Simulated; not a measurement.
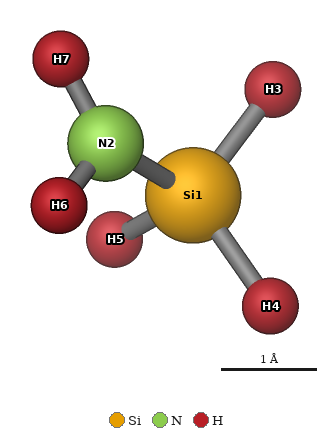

Figure 1. The input geometry (ball-and-stick view, seen at a tilt; atoms are numbered from 1 in the order of the input). Bond lengths as drawn: H–N 1.01 Å, H–Si 1.48 to 1.51 Å and N–Si 1.71 Å.

# SiNH₅: geometry relaxation

The run: geometry relaxation of SiNH₅. Method and program: RKS PBE0-D4/def2-TZVP.

Figures and captions count atoms from 1; the log counts them from 0 in places.

Input:
```yaml
crystal:
  periodic: [false, false, false]
  atoms:
    - {symbol: Si, position_ang: [-0.232522, 0.232593, 0.268421]}
    - {symbol: N, position_ang: [0.639963, 0.103609, 1.733145]}
    - {symbol: H, position_ang: [-1.591459, -0.324253, 0.464403]}
    - {symbol: H, position_ang: [-0.267123, 1.653360, -0.150340]}
    - {symbol: H, position_ang: [0.374860, -0.531967, -0.881453]}
    - {symbol: H, position_ang: [1.512159, 0.591126, 1.855790]}
    - {symbol: H, position_ang: [0.616642, -0.746604, 2.271701]}
basis:
  gaussian: {orbitals: def2-TZVP}
hamiltonian: {xc: pbe0, dispersion: d4}
relax: {f_tol: 0.005, max_steps: 200}
```

Machine: 4 threads of Arm Neoverse V2, 23 GiB of memory available, shared host.

Launch command:
```bash
dft run in.yaml --threads 4 --pin off --events-out ev --progress --plain --max-ram 9574MiB
```

Log:
```
Functional definition: PBE0
  name "PBE0"
  cite "Adamo & Barone, J. Chem. Phys. 110, 6158 (1999) doi:10.1063/1.478522"
  cite "Perdew, Burke & Ernzerhof, Phys. Rev. Lett. 77, 3865 (1996) doi:10.1103/PhysRevLett.77.3865"
  parent pbe
  parameter a = 0.25
  parameter kappa = 0.804
  parameter beta = 0.06672455060314922
  exchange = (1 - a)*pbe_x(kappa = kappa, mu = beta*pi^2/3) + a*exact_x
  correlation = pbe_c(beta = beta)
643 factors; their error is unknown
mean field evaluation 1: about -9439.4907 eV, gradient 5.6e1 eV
mean field evaluation 2: about -9432.2099 eV, gradient 7.7e1 eV
mean field evaluation 4: about -9445.2062 eV, gradient 1.0e0 eV
mean field evaluation 8: about -9445.2458 eV, gradient 2.2e-2 eV
mean field -9445.24577181 eV, -347.1063798964 hartree, gradient 4.4e-5 eV, S^2 0.000000; 0 other end points of the search recorded, 0 dependent functions left out
the calculation of the forces begins
reference -9445.24579880 eV, -347.1063808884 hartree; 13, 13 occupied and 85, 85 virtual orbitals, 643 factors
relax step   1: F+E_penalty+E_count = -9445.31523150 eV  Δ(F+E_penalty+E_count) = +0.000e0 eV  max|allowed force component| = 4.840e-1 eV/Å  Δτ_max = 0.0000 Å  (22 SCF iters, accepted)
these checks for a lower state are left out or cut short: starts, cluster_reference, orbital_swaps, neighbouring_geometries, increment
643 factors; their error is unknown
mean field evaluation 16: about -9445.2179 eV, gradient 5.3e-3 eV
mean field -9445.25386730 eV, -347.1066774002 hartree, gradient 8.8e-6 eV, S^2 0.000000; 0 other end points of the search recorded, 0 dependent functions left out
the calculation of the forces begins
reference -9445.25389428 eV, -347.1066783919 hartree; 13, 13 occupied and 85, 85 virtual orbitals, 643 factors
relax step   2: F+E_penalty+E_count = -9445.32327945 eV  Δ(F+E_penalty+E_count) = -8.048e-3 eV  max|allowed force component| = 1.554e-1 eV/Å  Δτ_max = 0.0282 Å  (27 SCF iters, accepted)
these checks for a lower state are left out or cut short: starts, cluster_reference, orbital_swaps, neighbouring_geometries, increment
643 factors; their error is unknown
mean field -9445.25470963 eV, -347.1067083553 hartree, gradient 8.8e-6 eV, S^2 0.000000; 0 other end points of the search recorded, 0 dependent functions left out
the calculation of the forces begins
reference -9445.25473662 eV, -347.1067093472 hartree; 13, 13 occupied and 85, 85 virtual orbitals, 643 factors
relax step   3: F+E_penalty+E_count = -9445.32410121 eV  Δ(F+E_penalty+E_count) = -8.218e-4 eV  max|allowed force component| = 6.060e-2 eV/Å  Δτ_max = 0.0063 Å  (28 SCF iters, accepted)
these checks for a lower state are left out or cut short: starts, cluster_reference, orbital_swaps, neighbouring_geometries, increment
643 factors; their error is unknown
mean field evaluation 32: about -9445.2551 eV, gradient 4.1e-5 eV
mean field -9445.25506951 eV, -347.1067215808 hartree, gradient 9.0e-6 eV, S^2 0.000000; 0 other end points of the search recorded, 0 dependent functions left out
the calculation of the forces begins
reference -9445.25509649 eV, -347.1067225722 hartree; 13, 13 occupied and 85, 85 virtual orbitals, 643 factors
relax step   4: F+E_penalty+E_count = -9445.32444037 eV  Δ(F+E_penalty+E_count) = -3.392e-4 eV  max|allowed force component| = 5.576e-2 eV/Å  Δτ_max = 0.0206 Å  (27 SCF iters, accepted)
these checks for a lower state are left out or cut short: starts, cluster_reference, orbital_swaps, neighbouring_geometries, increment
643 factors; their error is unknown
mean field -9445.25516929 eV, -347.1067252473 hartree, gradient 9.0e-6 eV, S^2 0.000000; 0 other end points of the search recorded, 0 dependent functions left out
the calculation of the forces begins
reference -9445.25519626 eV, -347.1067262387 hartree; 13, 13 occupied and 85, 85 virtual orbitals, 643 factors
relax step   5: F+E_penalty+E_count = -9445.32454064 eV  Δ(F+E_penalty+E_count) = -1.003e-4 eV  max|allowed force component| = 1.141e-2 eV/Å  Δτ_max = 0.0045 Å  (28 SCF iters, accepted)
these checks for a lower state are left out or cut short: starts, cluster_reference, orbital_swaps, neighbouring_geometries, increment
643 factors; their error is unknown
mean field -9445.25517820 eV, -347.1067255749 hartree, gradient 1.2e-5 eV, S^2 0.000000; 0 other end points of the search recorded, 0 dependent functions left out
the calculation of the forces begins
reference -9445.25520518 eV, -347.1067265663 hartree; 13, 13 occupied and 85, 85 virtual orbitals, 643 factors
relax step   6: F+E_penalty+E_count = -9445.32454888 eV  Δ(F+E_penalty+E_count) = -8.241e-6 eV  max|allowed force component| = 1.760e-3 eV/Å  Δτ_max = 0.0008 Å  (19 SCF iters, accepted)
643 factors; their error is unknown
mean field evaluation 64: about -9445.2552 eV, gradient 4.9e-5 eV
```

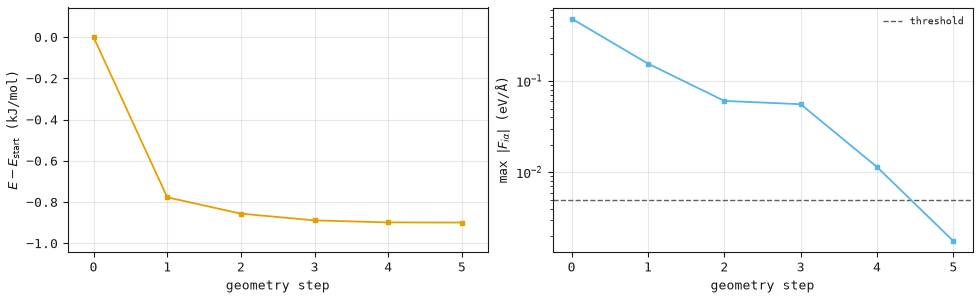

Figure 2. Progress of the relaxation, step by step (the first geometry is step 0 here and step 1 in the log).

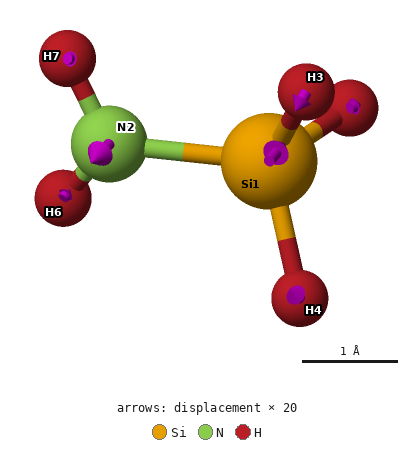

Figure 3. The starting structure with the displacements as pink arrows, magnified 20 times (ball-and-stick view, seen at a tilt). The two geometries are laid on each other by the best rigid fit. The largest move after the best rigid fit is that of N2, 0.024 Å. Largest moves by element: N 0.024 Å, Si 0.023 Å, H 0.012 Å. Among the contacts that change: Si1–H5 1.509 → 1.494 Å, Si1–N2 1.710 → 1.720 Å, Si1–H3 1.482 → 1.486 Å. The energy falls by 0.90 kJ/mol in 5 geometry steps. The largest force component goes from 0.48 to 0.0018 eV/Å. (Atoms are counted from 1 in the order of the input.)

```
mean field -9445.25517820 eV, -347.1067255749 hartree, gradient 1.2e-5 eV, S^2 0.000000; 1 other end points of the search recorded, 0 dependent functions left out
the calculation of the forces begins
reference -9445.25520518 eV, -347.1067265663 hartree; 13, 13 occupied and 85, 85 virtual orbitals, 643 factors
Total energy: -9445.32457586 eV, -347.1092758919 hartree
Atom 0 at    -0.219755     0.219752     0.254900 Å, force     0.000608    -0.000394     0.000030 eV/Å
Atom 1 at     0.627131     0.117060     1.748614 Å, force    -0.001287     0.000316    -0.001760 eV/Å
Atom 2 at    -1.589863    -0.313394     0.469381 Å, force    -0.000235    -0.000269     0.000123 eV/Å
Atom 3 at    -0.274538     1.650649    -0.141300 Å, force     0.000156     0.000334    -0.000072 eV/Å
Atom 4 at     0.376798    -0.535190    -0.888190 Å, force    -0.000301     0.000333     0.000423 eV/Å
Atom 5 at     1.512622     0.585965     1.851932 Å, force     0.000864     0.000322     0.000482 eV/Å
Atom 6 at     0.620125    -0.746978     2.266330 Å, force     0.000195    -0.000643     0.000773 eV/Å
Dipole moment:     0.226894    -0.110267     0.133998 e Å
```

Trajectory as extended XYZ (Å, eV, eV/Å), 6 frames, from step=1 to step=6:
```
7
Properties=species:S:1:pos:R:3:forces:R:3 step=1 energy=-9445.31523
Si   -0.2325    0.2326    0.2684    0.2493  -0.3196  -0.4840
N     0.6400    0.1036    1.7331    0.0227   0.0633   0.2499
H    -1.5915   -0.3243    0.4644   -0.0853   0.0488   0.0697
H    -0.2671    1.6534   -0.1503   -0.0587   0.0876   0.0572
H     0.3749   -0.5320   -0.8815   -0.1229   0.1226   0.1268
H     1.5122    0.5911    1.8558   -0.0132  -0.0176  -0.0044
H     0.6166   -0.7466    2.2717    0.0082   0.0150  -0.0152
7
Properties=species:S:1:pos:R:3:forces:R:3 step=2 energy=-9445.32328
Si   -0.2153    0.2162    0.2532   -0.0469  -0.0170  -0.1554
N     0.6364    0.1069    1.7359    0.0408   0.0082   0.1134
H    -1.5879   -0.3069    0.4724   -0.0060  -0.0330  -0.0015
H    -0.2784    1.6482   -0.1355    0.0255   0.0147  -0.0162
H     0.3748   -0.5376   -0.9003   -0.0362   0.0436   0.0635
H     1.5085    0.5934    1.8604    0.0146  -0.0037  -0.0032
H     0.6144   -0.7422    2.2757    0.0083  -0.0130  -0.0006
7
Properties=species:S:1:pos:R:3:forces:R:3 step=3 energy=-9445.32410
Si   -0.2173    0.2175    0.2530   -0.0339   0.0053  -0.0558
N     0.6355    0.1083    1.7384    0.0091   0.0131   0.0606
H    -1.5883   -0.3129    0.4709    0.0042  -0.0041   0.0017
H    -0.2738    1.6498   -0.1393    0.0058  -0.0018   0.0009
H     0.3710   -0.5340   -0.8967    0.0007   0.0009   0.0045
H     1.5096    0.5921    1.8601    0.0108  -0.0011  -0.0076
H     0.6159   -0.7429    2.2752    0.0033  -0.0122  -0.0043
7
Properties=species:S:1:pos:R:3:forces:R:3 step=4 energy=-9445.32444
Si   -0.2201    0.2203    0.2559   -0.0153   0.0048  -0.0177
N     0.6240    0.1199    1.7510    0.0558  -0.0236   0.0446
H    -1.5907   -0.3124    0.4680    0.0001  -0.0027   0.0027
H    -0.2761    1.6505   -0.1424    0.0030   0.0018   0.0013
H     0.3788   -0.5355   -0.8849    0.0021  -0.0029  -0.0048
H     1.5139    0.5831    1.8502   -0.0295   0.0013  -0.0100
H     0.6228   -0.7480    2.2639   -0.0162   0.0212  -0.0161
7
Properties=species:S:1:pos:R:3:forces:R:3 step=5 energy=-9445.32454
Si   -0.2197    0.2198    0.2551   -0.0015   0.0012   0.0005
N     0.6271    0.1172    1.7491   -0.0098   0.0031  -0.0114
H    -1.5899   -0.3134    0.4695    0.0017   0.0005  -0.0001
H    -0.2745    1.6507   -0.1413    0.0002  -0.0016   0.0006
H     0.3771   -0.5353   -0.8877   -0.0004   0.0003   0.0001
H     1.5127    0.5862    1.8512    0.0032  -0.0042   0.0059
H     0.6197   -0.7474    2.2658    0.0066   0.0008   0.0044
7
Properties=species:S:1:pos:R:3:forces:R:3 step=6 energy=-9445.32455
Si   -0.2198    0.2198    0.2549    0.0006  -0.0004   0.0000
N     0.6271    0.1171    1.7486   -0.0013   0.0003  -0.0018
H    -1.5899   -0.3134    0.4694   -0.0002  -0.0003   0.0001
H    -0.2745    1.6506   -0.1413    0.0002   0.0003  -0.0001
H     0.3768   -0.5352   -0.8882   -0.0003   0.0003   0.0004
H     1.5126    0.5860    1.8519    0.0009   0.0003   0.0005
H     0.6201   -0.7470    2.2663    0.0002  -0.0006   0.0008
```

Summary:

| quantity | value |
| --- | --- |
| outcome | converged |
| total energy | −9445.3246 eV |
| mean-field energy | −9445.2552 eV |
| dispersion energy | −0.0694 eV |
| SCF solution under orbital rotations | stable |
| largest force (length of the vector) at the end | 0.002 eV/Å |
| dipole moment | 1.37 D |
| wall time | 3.5 s (CPU time 12 s) |
| peak memory | 0.49 GiB |
